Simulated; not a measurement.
# The substitutional impurity I_O in Na3MoClO4 (P4/nmm) at charge 0

One charge state (0) of a substitutional impurity in Na3MoClO4 (P4/nmm), run in a cell of 36 host atoms with 1 O taken out and 1 I put in.

Program: an electronic-structure code. Level of theory: plane-wave PAW DFT, PBEsol; relaxation and single points of a defect supercell. Results are calculated unless marked as measured.

## 1. The structure

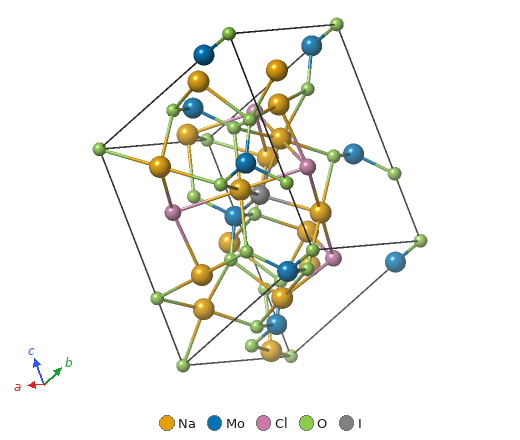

Start, viewed slightly off an axis; sodium orange, molybdenum blue, chlorine pink, oxygen green, iodine grey. Some periodic images of atoms are drawn too.

The cell holds 36 atoms: 12 Na, 4 Mo, 4 Cl, 15 O and 1 I. Cell: a = 9.179 Å, b = 9.179 Å, c = 10.581 Å, α = 54.8°, β = 54.8°, γ = 70.4°. It derives from Na3MoClO4 (space group P4/nmm). Nearest the centre at fractional (0.255, 0.445, 0.745): I25 at 0.00 Å, Mo13 at 1.77 Å, Na9 at 2.35 Å, Na7 at 2.50 Å, Na6 at 2.50 Å, O21 at 2.84 Å, O31 at 2.92 Å, O35 at 2.92 Å.

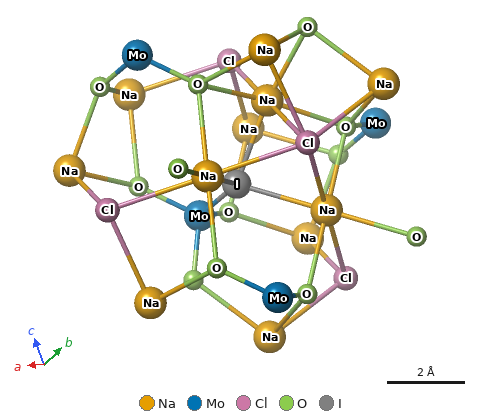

The atoms within 5 Å of the centre.

The host's dielectric constants go in as inputs: 2.70 for the electrons alone, (6.47, 6.47, 6.96) with the ions, from a response run on this crystal (DFPT, PBEsol) at that run's own cell.

The cell's shortest repeat is 9.2 Å.

The total moment is held at 1 μB.

## 2. Relaxation, PBEsol

Random displacements of about 0.05 Å break the site symmetry at the start, so that the relaxation can reach a distorted minimum if there is one. Forces are taken at one point at (¼, ¼, ¼). The electron count is odd, so at least one spin is unpaired; this run locks the moment at 1 μB.

q0_M1.relax/input.yaml

```yaml
crystal:
  lattice:
    - [0.0, 7.48192485, 5.31736254]
    - [7.48192485, 0.0, 5.31736254]
    - [7.48192485, 7.48192485, 0.0]
  atoms:
    - { symbol: Na, position: [0.0, 0.0, 0.75] }
    - { symbol: Na, position: [0.5, 0.5, 0.25] }
    - { symbol: Na, position: [0.25, 0.75, 0.0] }
    - { symbol: Na, position: [0.75, 0.25, 0.5] }
    - { symbol: Na, position: [0.0, 0.0, 0.25] }
    - { symbol: Na, position: [0.5, 0.5, 0.75] }
    - { symbol: Na, position: [0.25, 0.75, 0.5] }
    - { symbol: Na, position: [0.75, 0.25, 0.0] }
    - { symbol: Na, position: [0.06892371, 0.56892371, 0.93107629] }
    - { symbol: Na, position: [0.56892371, 0.06892371, 0.43107629] }
    - { symbol: Na, position: [0.43107629, 0.93107629, 0.06892371] }
    - { symbol: Na, position: [0.93107629, 0.43107629, 0.56892371] }
    - { symbol: Mo, position: [0.25, 0.25, 0.75] }
    - { symbol: Mo, position: [0.75, 0.75, 0.25] }
    - { symbol: Mo, position: [0.25, 0.25, 0.25] }
    - { symbol: Mo, position: [0.75, 0.75, 0.75] }
    - { symbol: Cl, position: [0.32643237, 0.82643237, 0.67356763] }
    - { symbol: Cl, position: [0.82643237, 0.32643237, 0.17356763] }
    - { symbol: Cl, position: [0.17356763, 0.67356763, 0.32643237] }
    - { symbol: Cl, position: [0.67356763, 0.17356763, 0.82643237] }
    - { symbol: O, position: [0.44473884, 0.25513451, 0.55526116] }
    - { symbol: O, position: [0.94473884, 0.75513451, 0.05526116] }
    - { symbol: O, position: [0.25513451, 0.44473884, 0.05526116] }
    - { symbol: O, position: [0.75513451, 0.94473884, 0.55526116] }
    - { symbol: O, position: [0.25513451, 0.44473884, 0.74486549] }
    - { symbol: O, position: [0.75513451, 0.94473884, 0.24486549] }
    - { symbol: O, position: [0.44473884, 0.25513451, 0.24486549] }
    - { symbol: O, position: [0.94473884, 0.75513451, 0.74486549] }
    - { symbol: O, position: [0.24486549, 0.05526116, 0.25513451] }
    - { symbol: O, position: [0.74486549, 0.55526116, 0.75513451] }
    - { symbol: O, position: [0.24486549, 0.05526116, 0.94473884] }
    - { symbol: O, position: [0.74486549, 0.55526116, 0.44473884] }
    - { symbol: O, position: [0.05526116, 0.24486549, 0.44473884] }
    - { symbol: O, position: [0.55526116, 0.74486549, 0.94473884] }
    - { symbol: O, position: [0.05526116, 0.24486549, 0.75513451] }
    - { symbol: O, position: [0.55526116, 0.74486549, 0.25513451] }
  supercell: [1, 1, 1]
  defects: [{ substitution: { at: 24, symbol: I } }]
basis:
  ecutwfc: 420
  xc_grid: 2
hamiltonian:
  xc: pbesol
  pseudopotentials: { kind: paw, paw: { folder: soft_1 }, xc_functional: pbe }
kpoints:
  mp_grid: { grid: [1, 1, 1], shift: [0.25, 0.25, 0.25] }
magnetization:
  spin_polarized: true
  initial_magnetization: 1
  spin_locking: { lock_magnetization: hard }
scf:
  occupations: { method: fixed }
  max_iter: 60
output:
  forces: true
  charged_corrections: { epsilon: 2.7, static_epsilon: [6.47, 6.47, 6.96] }
relax:
  f_tol: 0.02
  max_steps: 80
  random_displacement: { amplitude: 0.05, seed: 2831 }
checkpoint:
  write: "../q0_M1.relax.run"
  compress: false
  write_wavefunctions: true
  write_every: 100000
```

Started as:

```sh
dft run input.yaml --threads 8 --pin off --max-ram 15073MiB --backend cpu --events-out ev --progress --plain --runs-dir out
```

Numbers of over 12 decimals in the logs are rounded to 6 here.

Log:

```text
[... repeated set-up lines and file paths are left out, and long positions are rounded to six places ...]
Engine: dft, x86_64-unknown-linux-gnu
Pseudopotentials: kind: paw
Pseudopotential: Na, paw, valence charge 9, recommended cutoff 420 eV (normal), soft_1/Na.paw
Pseudopotential: Mo, paw, valence charge 14, recommended cutoff 420 eV (normal), soft_1/Mo.paw
Pseudopotential: Cl, paw, valence charge 7, recommended cutoff 420 eV (normal), soft_1/Cl.paw
Pseudopotential: O, paw, valence charge 6, recommended cutoff 420 eV (normal), soft_1/O.paw
Pseudopotential: I, paw, valence charge 17, recommended cutoff 420 eV (normal), soft_1/I.paw
Functional definition: PBEsol
  exchange = pbesol_x
  correlation = pbesol_c
Crystal: 36 atoms, lattice volume = 595.323 Å³
Basis set: ecut = 420 eV, 11657 PW (Γ), exchange–correlation on 128×128×144 points (8 copies of the dense FFT grid, shifted against one another)
Bands: 186, of which v1, the nominal top of the filled ones, is band 150 counted from 1 (149 counted from 0)
Symmetry: 1 space group operations
k-points: 1
Non-local potential: Na, projectors of the file, l = 0: 3, l = 1: 2, l = 2: 1
Non-local potential: Mo, projectors of the file, l = 0: 3, l = 1: 2, l = 2: 2, l = 3: 1
Non-local potential: Cl, projectors of the file, l = 0: 2, l = 1: 2, l = 2: 1
Non-local potential: O, projectors of the file, l = 0: 2, l = 1: 2, l = 2: 1
Non-local potential: I, projectors of the file, l = 0: 2, l = 1: 2, l = 2: 2, l = 3: 1
PAW form: soft (Blöchl's): semilocal exchange-correlation on the pseudo side does not see the compensation charge
PAW frozen core: Na, regenerated for the run's functional, and the local potential with it (the file was generated under x = pbe(κ = 0.804, μ = 0.219515), c = pbe(β = 0.066725))
PAW frozen core: Mo, regenerated for the run's functional, and the local potential with it (the file was generated under x = pbe(κ = 0.804, μ = 0.219515), c = pbe(β = 0.066725))
PAW frozen core: Cl, regenerated for the run's functional, and the local potential with it (the file was generated under x = pbe(κ = 0.804, μ = 0.219515), c = pbe(β = 0.066725))
PAW frozen core: O, regenerated for the run's functional, and the local potential with it (the file was generated under x = pbe(κ = 0.804, μ = 0.219515), c = pbe(β = 0.066725))
PAW frozen core: I, regenerated for the run's functional, and the local potential with it (the file was generated under x = pbe(κ = 0.804, μ = 0.219515), c = pbe(β = 0.066725))
PAW one-centre angular grid: Na, 110 points (default); XC on 64 Gauss nodes
PAW one-centre angular grid: Mo, 590 points (default); XC on 64 Gauss nodes
PAW one-centre angular grid: Cl, 110 points (default); XC on 64 Gauss nodes
PAW one-centre angular grid: O, 110 points (default); XC on 64 Gauss nodes
PAW one-centre angular grid: I, 590 points (default); XC on 64 Gauss nodes
Initial density: superposition of atomic densities (chi_scale 0.1, normalization cell, long waves kept (reshape's long-wave potential 0.20 eV rms))
Starting moments: Σ|m| = 1 μB on 36 of 36 sites
Initial wavefunctions: pseudopotential atomic-orbital guess
Functional: x = pbesol(κ = 0.804, μ = 0.123457), c = pbesol(β = 0.046)
SCF iter   1: F=—  HF=-57436.728333 eV  |F-HF|=—  |Δ(HF+E_count)|=         —  Δρ=5.32e-2 (↑5.05e-2 ↓5.32e-2)  dr2=1.07e2  dr2_m=1.80e-1  M=1.000 μB ∫|m|=1.053 μB  β_m=0.30  ethr=3.10e-3  ⟨swp⟩=6.0  Hψ=1246  notcnv=0  defer=68
preconditioner: auto → Resta (q_TF=auto, 2.432 Å⁻¹)  ε∞=3.5  [insulator: Δε(μ)=0.178 eV  Ē_g=12.120 eV  n_scr=140 (ndim 8)  ℏωp=19.2 eV  f_vac=0.000  ε∞_Penn≈3.5]
spin=Collinear: Resta preconditioning applied to the charge; magnetization (m = ρ↑ − ρ↓) channel mixes plain (no charge-response kernel on spin).
SCF iter   2: F=—  HF=-57413.859001 eV  |F-HF|=—  |Δ(HF+E_count)|=    2.29e1  Δρ=2.94e-2 (↑2.81e-2 ↓2.94e-2)  dr2=2.83e1  dr2_m=1.06e-1  M=1.000 μB ∫|m|=1.049 μB  β_m=0.43  ethr=3.10e-3  ⟨swp⟩=4.0  Hψ=671  notcnv=0  defer=69
SCF iter   3: F=—  HF=-57405.369666 eV  |F-HF|=—  |Δ(HF+E_count)|=    8.49e0  Δρ=1.03e-2 (↑1.00e-2 ↓1.03e-2)  dr2=3.25e0  dr2_m=2.14e-2  M=1.000 μB ∫|m|=1.045 μB  β_m=0.53  ethr=3.10e-3  ⟨swp⟩=4.5  Hψ=1050  notcnv=0  defer=63
SCF iter   4: F=—  HF=-57404.439855 eV  |F-HF|=—  |Δ(HF+E_count)|=   9.30e-1  Δρ=4.84e-3 (↑4.84e-3 ↓4.83e-3)  dr2=7.62e-1  dr2_m=1.59e-3  M=1.000 μB ∫|m|=1.056 μB  β_m=0.63  ethr=1.09e-3  ⟨swp⟩=4.0  Hψ=669  notcnv=0  defer=66
SCF iter   5: F=—  HF=-57404.348919 eV  |F-HF|=—  |Δ(HF+E_count)|=   9.09e-2  Δρ=4.47e-3 (↑4.47e-3 ↓4.34e-3)  dr2=5.72e-1  dr2_m=3.48e-3  M=1.000 μB ∫|m|=1.069 μB  β_m=0.53  ethr=2.55e-4  ⟨swp⟩=3.0  Hψ=565  notcnv=0  defer=68
SCF iter   6: F=—  HF=-57404.270754 eV  |F-HF|=—  |Δ(HF+E_count)|=   7.82e-2  Δρ=1.03e-3 (↑1.03e-3 ↓1.03e-3)  dr2=2.91e-2  dr2_m=1.15e-4  M=1.000 μB ∫|m|=1.077 μB  β_m=0.68  ethr=1.91e-4  ⟨swp⟩=3.0  Hψ=544  notcnv=0  defer=68
SCF iter   7: F=—  HF=-57404.284862 eV  |F-HF|=—  |Δ(HF+E_count)|=   1.41e-2  Δρ=9.81e-4 (↑9.81e-4 ↓6.16e-4)  dr2=2.02e-2  dr2_m=5.60e-4  M=1.000 μB ∫|m|=1.078 μB  β_m=0.58  ethr=9.74e-6  ⟨swp⟩=3.5  Hψ=577  notcnv=0  defer=69
SCF iter   8: F=—  HF=-57404.284776 eV  |F-HF|=—  |Δ(HF+E_count)|=   8.60e-5  Δρ=2.23e-4 (↑2.23e-4 ↓2.13e-4)  dr2=1.28e-3  dr2_m=9.15e-6  M=1.000 μB ∫|m|=1.080 μB  β_m=0.61  ethr=6.77e-6  ⟨swp⟩=2.5  Hψ=470  notcnv=0  defer=69
SCF iter   9: F=—  HF=-57404.286279 eV  |F-HF|=—  |Δ(HF+E_count)|=   1.50e-3  Δρ=1.46e-4 (↑1.46e-4 ↓1.21e-4)  dr2=4.36e-4  dr2_m=7.38e-6  M=1.000 μB ∫|m|=1.081 μB  β_m=0.58  ethr=4.29e-7  ⟨swp⟩=2.0  Hψ=533  notcnv=0  defer=69
SCF iter  10: F=—  HF=-57404.286449 eV  |F-HF|=—  |Δ(HF+E_count)|=   1.70e-4  Δρ=5.37e-5 (↑5.37e-5 ↓4.72e-5)  dr2=5.38e-5  dr2_m=1.22e-6  M=1.000 μB ∫|m|=1.081 μB  β_m=0.66  ethr=1.46e-7  ⟨swp⟩=2.0  Hψ=471  notcnv=0  defer=69
SCF iter  11: F=—  HF=-57404.286519 eV  |F-HF|=—  |Δ(HF+E_count)|=   7.01e-5  Δρ=2.63e-5 (↑2.63e-5 ↓2.59e-5)  dr2=1.67e-5  dr2_m=3.93e-8  M=1.000 μB ∫|m|=1.081 μB  β_m=0.63  ethr=1.80e-8  ⟨swp⟩=2.0  Hψ=555  notcnv=0  defer=69
SCF iter  12: F=-57404.286523 eV  HF=-57404.286524 eV  |F-HF|=7.18e-7  |Δ(HF+E_count)|=   4.68e-6  Δρ=1.33e-5 (↑1.33e-5 ↓1.26e-5)  dr2=3.90e-6  dr2_m=4.38e-8  M=1.000 μB ∫|m|=1.081 μB  ethr=3.34e-9  ⟨swp⟩=4.0  Hψ=949  notcnv=0
SCF 1 converged in 12 iterations: F = -57404.286523 eV  dr2 = 3.90e-6
  greatest PAW one-centre occupation: 1.004 electrons in one spin orbital (limit 2), on the Mo atom at site 12 (counted from 0), in its partial waves of l = 1
[...]
SCF iter   6: F=—  HF=-57418.386491 eV  |F-HF|=—  |Δ(HF+E_count)|=   2.20e-7  Δρ=5.83e-6 (↑5.83e-6 ↓4.42e-6)  dr2=5.62e-7  dr2_m=1.74e-8  M=1.000 μB ∫|m|=1.151 μB  β_m=0.57  ethr=1.12e-9  ⟨swp⟩=2.0  Hψ=462  notcnv=0  defer=68
iter 7 did not close the SCF: its close was put off for a magnetic moment that had not settled (scf_convergence_deferred on its scf_iter line)
SCF iter   7: F=-57418.386491 eV  HF=-57418.386491 eV  |F-HF|=1.73e-8  |Δ(HF+E_count)|=   5.71e-8  Δρ=1.70e-6 (↑1.70e-6 ↓1.67e-6)  dr2=6.88e-8  dr2_m=1.61e-9  M=1.000 μB ∫|m|=1.151 μB  β_m=0.69  ethr=3.34e-11  ⟨swp⟩=3.0  Hψ=1180  notcnv=0
SCF iter   8: F=-57418.386491 eV  HF=-57418.386491 eV  |F-HF|=3.63e-8  |Δ(HF+E_count)|=   3.85e-8  Δρ=1.40e-6 (↑1.40e-6 ↓1.35e-6)  dr2=4.83e-8  dr2_m=1.94e-10  M=1.000 μB ∫|m|=1.151 μB  ethr=2.30e-11  ⟨swp⟩=2.0  Hψ=1041  notcnv=0
SCF 11 converged in 8 iterations: F = -57418.386491 eV  dr2 = 4.83e-8
relax step  11: F+E_penalty+E_count = -57418.38649089 eV  Δ(F+E_penalty+E_count) = -5.305e-4 eV  max|allowed force component| = 1.432e-2 eV/Å  Δτ_max = 0.0082 Å  (8 SCF iters, accepted)
NSCF: frozen V_eff on 1 k-points
the band table was solved once a step of the walk had ended and its energy, with any forces and stress, was formed, with the checks that follow a solve (1704 applications of the Hamiltonian). They found nothing against the state; [...]
SCF converged after 8 iterations
Stability checked in part: among states of this total moment the steps that led to this state did not find it unstable. No probe was made; neither looks for a lower state of another moment (fixed_total_moment; see scf.lower_state_search)
Magnetization: 1.0000 μB (150.0000 up, 149.0000 down)
Absolute magnetization: 1.1503 μB (∫|ρ↑−ρ↓|, with the PAW one-centre terms)
Spin contamination: 0.0031 ħ² per cell (⟨S²⟩ above its minimum at these occupations)
Per-site moments (μB) at R_I (Å): [(0.0015675, 0.921317), (-4.5763789564739404e-5, 0.981215), (0.00154427, 0.920549), [... 33 left out ...]
Free energy (F): -57418.386491 eV
Harris-Foulkes:  -57418.386491 eV  (|F-HF|=3.63e-8)
Internal energy: -57418.386491 eV  (E = F + TS)
E sigma→0 (E₀):  -57418.386491 eV
Fermi energy:    6.470583 (↑ 6.470583, ↓ 3.798940) eV
--- Per-component energies (eV) ---
  E_band       = -4197.623308
  E_kinetic    = 6345.411178
  E_local      = -32573.206345  (includes V_loc(G=0)·N_el)
  E_nonlocal   = 4974.036287
  E_hartree    = 11615.970612
  E_xc         = -2732.076440
  E_vxc        = -3378.098340  (∫ρ·V_xc dr)
  E_paw        = -25636.928789  (= ΣΔE_a)
  E_vpaw       = -2797.716924  (= ΣTr[D̂ρ^β])
  E_aug_tail   = 0.009973  (compensation charges beyond the density's cutoff)
  E_ewald      = -19414.351676
  E_core_change = 2.748709  (= ΣΔE_core)
  E_smearing   = -0.000000  (= −TS)
  E_closure    = 0.000000  (closes the sum)
  Σ components = -57418.386491   (vs F -57418.386491, Δ=0.00e0)
--- Forces (eV/Å), atoms counted from 1 ---
  atom   1  Na    -0.00110662    -0.00017224     0.00090196
  atom   2  Na    -0.00272999    -0.00193666    -0.00308004
  atom   3  Na    -0.00061352     0.00044629     0.00239147
  atom   4  Na    -0.00349450     0.00264496    -0.00252353
  atom   5  Na    -0.00030329     0.00092004     0.00170195
  atom   6  Na    -0.00173084    -0.00024459    -0.00085913
  atom   7  Na    -0.00171355    -0.00006700    -0.00200377
  atom   8  Na     0.00002716    -0.00081874     0.00045737
  atom   9  Na    -0.00232346     0.00010189     0.00122990
  atom  10  Na    -0.00136337     0.00057111    -0.00652998
  atom  11  Na     0.00013014    -0.00115731     0.00038350
  atom  12  Na     0.00038817     0.00051640     0.00042031
  atom  13  Mo     0.00317165    -0.01431550    -0.00593875
  atom  14  Mo    -0.00101356     0.00139466    -0.00097082
  atom  15  Mo    -0.00110532     0.00499564    -0.00443202
  atom  16  Mo     0.00123516    -0.00093285    -0.00494835
  atom  17  Cl    -0.00335528     0.00121602    -0.00050600
  atom  18  Cl     0.00046671    -0.00012959     0.00305386
  atom  19  Cl    -0.00141288     0.00128749    -0.00047493
  atom  20  Cl    -0.00109765     0.00058055    -0.00073002
  atom  21  O     -0.00965976     0.00144760     0.00949897
  atom  22  O      0.00249399    -0.00095990    -0.00746099
  atom  23  O      0.00080040    -0.00285622     0.00129333
  atom  24  O      0.00084659    -0.00478573     0.00266535
  atom  25  I      0.00647371    -0.00086026     0.00115395
  atom  26  O      0.00230889    -0.00078886     0.00785835
  atom  27  O      0.00082798     0.00205283     0.00236805
  atom  28  O     -0.00049109     0.00244741     0.00118066
  atom  29  O      0.00005310    -0.00138465     0.00181615
  atom  30  O     -0.00099555     0.00216956     0.00043848
  atom  31  O      0.00471263     0.01204055    -0.00489378
  atom  32  O      0.00095682    -0.00313576     0.00301350
  atom  33  O      0.00344670    -0.00336494    -0.00127837
  atom  34  O      0.00432112     0.00181771     0.00032013
  atom  35  O      0.00195615     0.00010306     0.00311127
  atom  36  O     -0.00023777     0.00117696     0.00130479
  max |Σ_I F_I| component: 1.31e-4 eV/Å
--- Band table (eV) ---
  k-point 0 ↑: bands = ["-57.1669", "-57.1643", "-57.1184", "-56.3349", [... 178 left out ...] "12.4562", "12.6722", "12.8204", "12.9887"]
  k-point 0 ↓: bands = ["-57.1637", "-57.1614", "-57.1177", "-55.8734", [... 178 left out ...] "12.4825", "12.6824", "12.8375", "13.0073"]
--- Relaxed structure (11 steps of the walk, 10 accepted, 0 SCFs on fresh bases) ---
  F+E_penalty+E_count = -57418.38649089 eV   max|allowed force component| = 1.432e-2 eV/Å
  atoms:
    - { symbol: Na, position: [-0.036469, -0.001139, 0.762159] }
    - { symbol: Na, position: [0.495313, 0.499518, 0.261937] }
    - { symbol: Na, position: [0.236997, 0.723866, 0.037008] }
    - { symbol: Na, position: [0.737024, 0.257215, 0.504414] }
    - { symbol: Na, position: [0.010727, 0.011085, 0.224323] }
    - { symbol: Na, position: [0.532338, 0.516113, 0.760605] }
    - { symbol: Na, position: [0.239454, 0.809625, 0.467111] }
    - { symbol: Na, position: [0.777451, 0.246557, -0.012357] }
    - { symbol: Na, position: [0.046624, 0.586949, 0.952862] }
    - { symbol: Na, position: [0.586681, 0.067843, 0.412486] }
    - { symbol: Na, position: [0.427165, 0.932499, 0.062028] }
    - { symbol: Na, position: [0.937873, 0.421930, 0.572389] }
    - { symbol: Mo, position: [0.264161, 0.150600, 0.736474] }
    - { symbol: Mo, position: [0.743939, 0.756615, 0.256802] }
    - { symbol: Mo, position: [0.245005, 0.260528, 0.240882] }
    - { symbol: Mo, position: [0.758077, 0.748376, 0.753571] }
    - { symbol: Cl, position: [0.304026, 0.879288, 0.696872] }
    - { symbol: Cl, position: [0.826673, 0.331637, 0.173754] }
    - { symbol: Cl, position: [0.169104, 0.672007, 0.339179] }
    - { symbol: Cl, position: [0.660076, 0.180775, 0.830085] }
    - { symbol: O, position: [0.466647, 0.236551, 0.531591] }
    - { symbol: O, position: [0.935571, 0.757795, 0.064528] }
    - { symbol: O, position: [0.260312, 0.464100, 0.046346] }
    - { symbol: O, position: [0.751460, 0.934095, 0.562158] }
    - { symbol: I, position: [0.275544, 0.447725, 0.724082] }
    - { symbol: O, position: [0.760179, 0.954122, 0.240441] }
    - { symbol: O, position: [0.436086, 0.246390, 0.248830] }
    - { symbol: O, position: [0.952060, 0.771422, 0.739893] }
    - { symbol: O, position: [0.238894, 0.076489, 0.230921] }
    - { symbol: O, position: [0.768792, 0.548100, 0.759598] }
    - { symbol: O, position: [0.235387, 0.008097, 0.958023] }
    - { symbol: O, position: [0.740202, 0.565953, 0.452584] }
    - { symbol: O, position: [0.047894, 0.251128, 0.435666] }
    - { symbol: O, position: [0.563980, 0.735316, 0.951675] }
    - { symbol: O, position: [0.042702, 0.203101, 0.763147] }
    - { symbol: O, position: [0.548470, 0.760239, 0.258886] }
```

The job ended after 48 s (8 threads of AMD EPYC 9B14 (Zen 4), shared host; peak memory 1.7 GiB; 5.5 min of CPU time).

(Continued in part 2 of 2.)

[Logs are printed without paths, hosts, clocks, repeated set-up lines and the standing remarks that a program may print on its own settings, such as how far it seeks lower states.]

[Hosts, paths, dates, database ids (printed as entryN), source tags and the programs' standing remarks are cut or masked in the printed files.]

[A defect's name tells the site on which it was built; relaxed atoms can leave that site.]

[For some hosts the program warned that the k-mesh of the response run may be too coarse for force constants and the static dielectric constant; such warnings are not shown here.]
